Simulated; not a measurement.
# Which axis? Three views of BAsO₄

BAsO₄ in the tetragonal space group I4̄; a = 4.486 Å and c = 6.812 Å. The picture shows the structure after relaxing cell and atoms with r²SCAN.

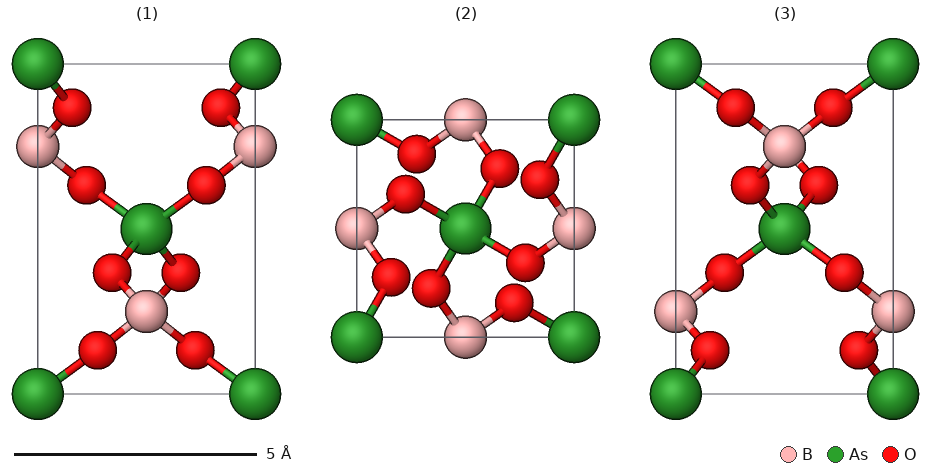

## Read from the plot

1. Which panel looks down c?

## Answers

1. Panel (2). Down c the outline of a tetragonal cell is a square, 4.49 Å on a side. The other two show rectangles of 4.49 by 6.81 Å.

The run says nothing on whether this crystal structure is the stable one.

Measured cost: 2.2 min on 1 thread of Arm Neoverse V2, shared host (cell relaxation, r2SCAN, BAsO4, 6 atoms, k-mesh 8×8×8, cutoff 500 eV).
